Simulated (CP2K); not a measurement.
# C2H8Si (dimethylsilane): AM1

Aim: the energy change on altering one bond length of C2H8Si (dimethylsilane) at AM1, from 2 runs. 

The results are computed with CP2K 2026.2.

1 further run of the same task is left out (it didn't finish).

**The experiment to reproduce.**

From NIST CCCBDB, for the gas: dipole moment 0.75 D.

The results are compared with them further down.

**1. The system as given**

C2H8Si has 11 atoms, charge 0, and is taken as a singlet. SMILES: `C[SiH2]C`. Geometry: relaxed at PBE0-D4/def2-TZVP.

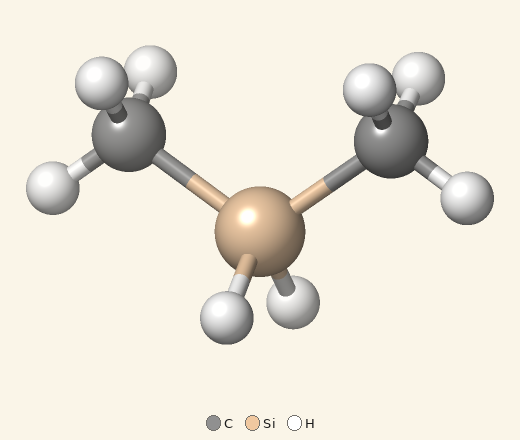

Viewed from a chosen angle; carbon grey, silicon light orange, hydrogen white.

**2. A single-point energy at AM1**

job.inp reads:

```
&GLOBAL
  PROJECT job
  RUN_TYPE ENERGY
  PRINT_LEVEL MEDIUM
&END GLOBAL

&FORCE_EVAL
  METHOD QUICKSTEP
  &DFT
    CHARGE 0
    MULTIPLICITY 1
    &QS
      METHOD AM1
      EPS_DEFAULT 1.0E-10
      &SE
        &COULOMB
          CUTOFF [angstrom] 50
          RC_RANGE [angstrom] 0
        &END COULOMB
        &EXCHANGE
          CUTOFF [angstrom] 50
          RC_RANGE [angstrom] 0
        &END EXCHANGE
      &END SE
    &END QS
    &POISSON
      PERIODIC NONE
      POISSON_SOLVER ANALYTIC
    &END POISSON
    &SCF
      SCF_GUESS ATOMIC
      EPS_SCF 1.0E-06
      MAX_SCF 150
      ADDED_MOS 4
      &DIAGONALIZATION
        ALGORITHM STANDARD
      &END DIAGONALIZATION
      &MIXING
        METHOD DIRECT_P_MIXING
        ALPHA 0.4
      &END MIXING
    &END SCF
    &PRINT
      &MOMENTS
        PERIODIC F
        REFERENCE COM
        MAX_MOMENT 1
      &END MOMENTS
      &MO ON
        ENERGIES T
        OCCUPATION_NUMBERS T
        NDIGITS 6
        &EACH
          QS_SCF 0
        &END EACH
        ADD_LAST NUMERIC
      &END MO
      &HIRSHFELD OFF
      &END HIRSHFELD
    &END PRINT
  &END DFT
  &SUBSYS
    &CELL
      ABC [angstrom] 20.1 19.2 19
      PERIODIC NONE
    &END CELL
    &COORD
      C     -1.050200     0.967200    -0.661200
      Si    -0.309200    -0.653200    -0.087600
      C      1.346600    -0.392300     0.745700
      H     -2.015800     0.806900    -1.146100
      H     -0.391700     1.464600    -1.377800
      H     -1.204900     1.644900     0.182100
      H     -0.139900    -1.564200    -1.256100
      H     -1.245100    -1.319300     0.863300
      H      2.058200     0.075200     0.060400
      H      1.772600    -1.342000     1.077400
      H      1.244800     0.255200     1.620300
    &END COORD
    &TOPOLOGY
      &CENTER_COORDINATES
      &END CENTER_COORDINATES
    &END TOPOLOGY
  &END SUBSYS
&END FORCE_EVAL
```

Started as:

```sh
OMP_NUM_THREADS=1 cp2k.psmp -i job.inp -o job.out
```

Output:

```text
CP2K| version string:                                       CP2K version 2026.2
[...]
 GLOBAL| Method name                                                        CP2K
[...]
 GLOBAL| Run type                                                         ENERGY
[...]
                             - Atoms:                                         11
[...]
                             - Spherical basis functions:                     20
[...]
 Number of electrons:                                                         20
[...]
     1 P_Mix/Diag. 0.40E+00    0.0     0.76849660       -11.1278598708 -1.11E+01
[...]
    14 DIIS/Diag.  0.32E-06    0.0     0.00000097       -16.5541299139 -8.20E-12
  *** SCF run converged in    14 steps ***
  Core-core repulsion energy [eV]:                           1004.67830117928713
  Core Hamiltonian energy [eV]:                              -663.79041040182233
  Two-electron integral energy [eV]:                        -1582.69734855132879
  Electronic energy [eV]:                                   -1455.13908467748661
  Total energy [eV]:                                         -450.46078349819953
  Atomic reference energy [eV]:                               449.40081429936555
  Heat of formation [kcal/mol]:                               -24.44347234670305
[...]
 SE_DIPOLE| Moment [Debye]         -0.14001624      -0.28842787      -0.03962772
 SE_DIPOLE| Derivative [a.u.]       0.00000000       0.00000000       0.00000000
 ENERGY| Total FORCE_EVAL ( QS ) energy [hartree]            -16.554129913891380
[...]
```

Wall time 0.26 s (1 thread of Arm Neoverse V1, shared host).

**3. The distorted shape, same level**

calc.inp reads:

```
&GLOBAL
  PROJECT_NAME calc
  RUN_TYPE ENERGY
  PRINT_LEVEL MEDIUM
&END GLOBAL

&FORCE_EVAL
  METHOD QUICKSTEP
  &DFT
    ! Quickstep
    &QS
      METHOD AM1
      EPS_DEFAULT 1.0E-10
      &SE
        &COULOMB
          CUTOFF [angstrom] 50
          RC_RANGE [angstrom] 0
        &END COULOMB
        &EXCHANGE
          CUTOFF [angstrom] 50
          RC_RANGE [angstrom] 0
        &END EXCHANGE
      &END SE
    &END QS
    &POISSON
      PERIODIC NONE
      POISSON_SOLVER ANALYTIC
    &END POISSON
    &SCF
      SCF_GUESS ATOMIC
      EPS_SCF 1.0E-06
      MAX_SCF 150
      ADDED_MOS 4
      &DIAGONALIZATION
        ALGORITHM STANDARD
      &END DIAGONALIZATION
      &MIXING
        METHOD DIRECT_P_MIXING
        ALPHA 0.4
      &END MIXING
    &END SCF
    ! extra output
    &PRINT
      &MOMENTS
        PERIODIC F
        REFERENCE COM
        MAX_MOMENT 1
      &END MOMENTS
      &MO ON
        ENERGIES T
        OCCUPATION_NUMBERS T
        NDIGITS 6
        &EACH
          QS_SCF 0
        &END EACH
        ADD_LAST NUMERIC
      &END MO
      &HIRSHFELD OFF
      &END HIRSHFELD
    &END PRINT
  &END DFT
  &SUBSYS
    ! vacuum box
    &CELL
      ABC 20.1 19.8 19
      PERIODIC NONE
    &END CELL
    &COORD
      C     -0.926435     0.425019    -1.335867
      Si    -0.185435    -1.195381    -0.762267
      C      1.470365    -0.934481     0.071033
      H     -1.892035     0.264719    -1.820767
      H     -0.267935     0.922419    -2.052467
      H     -1.204900     1.644900     0.182100
      H     -0.016135    -2.106381    -1.930767
      H     -1.121335    -1.861481     0.188633
      H      2.181965    -0.466981    -0.614267
      H      1.896365    -1.884181     0.402733
      H      1.368565    -0.286981     0.945633
    &END COORD
    &TOPOLOGY
      &CENTER_COORDINATES
      &END CENTER_COORDINATES
    &END TOPOLOGY
  &END SUBSYS
&END FORCE_EVAL
```

Started as:

```sh
OMP_NUM_THREADS=1 cp2k.psmp calc.inp > calc.out
```

Output:

```text
CP2K| version string:                                       CP2K version 2026.2
[...]
 GLOBAL| Method name                                                        CP2K
[...]
 GLOBAL| Run type                                                         ENERGY
[...]
                             - Atoms:                                         11
[...]
                             - Spherical basis functions:                     20
[...]
 Number of electrons:                                                         20
[...]
     1 P_Mix/Diag. 0.40E+00    0.0     0.77685239       -11.2758909257 -1.13E+01
[...]
    15 DIIS/Diag.  0.20E-06    0.0     0.00000071       -16.4019687554 -4.99E-11
  *** SCF run converged in    15 steps ***
  Core-core repulsion energy [eV]:                            978.95817548773789
  Core Hamiltonian energy [eV]:                              -656.92772703986884
  Two-electron integral energy [eV]:                        -1536.70143250886326
  Electronic energy [eV]:                                   -1425.27844329430036
  Total energy [eV]:                                         -446.32026780656258
  Atomic reference energy [eV]:                               449.40081429936555
  Heat of formation [kcal/mol]:                                71.03909537408552
[...]
 SE_DIPOLE| Moment [Debye]         -0.15923138      -0.21678553       0.01289438
 SE_DIPOLE| Derivative [a.u.]       0.00000000       0.00000000       0.00000000
 ENERGY| Total FORCE_EVAL ( QS ) energy [hartree]            -16.401968755404788
[...]
```

Run time: 0.26 s. Hardware: 1 thread of Arm Neoverse V1, shared host.

**4. Outcome**

At AM1:

```
                                                         quantity           value
                                        first shape: total energy    -16.55413 Eh
                                       first shape: dipole moment          0.32 D
                                         first shape: HOMO energy       -11.28 eV
                                         first shape: LUMO energy         1.66 eV
                                       first shape: HOMO–LUMO gap        12.94 eV
                                   first shape: heat of formation  -24.4 kcal/mol
                                    distorted shape: total energy    -16.40197 Eh
                                   distorted shape: dipole moment          0.27 D
                                     distorted shape: HOMO energy        -9.51 eV
                                     distorted shape: LUMO energy         0.10 eV
                                   distorted shape: HOMO–LUMO gap         9.61 eV
                               distorted shape: heat of formation   71.0 kcal/mol
energy change with the C1–H6 bond stretched from 1.093 to 1.967 Å        4.141 eV
```

What this shows: One bond (distorted shape) is far stretched, which a spin-restricted single reference describes badly. With the C1–H6 bond stretched from 1.093 to 1.967 Å the energy rises by 4.14 eV (399 kJ/mol). The first shape isn't relaxed at this level, so the change isn't measured from a minimum. A restricted reference can't describe the breaking bond well at this length. The measured dipole moment is 0.75 D (NIST CCCBDB); the computed value is 0.43 D (57 %) too low.
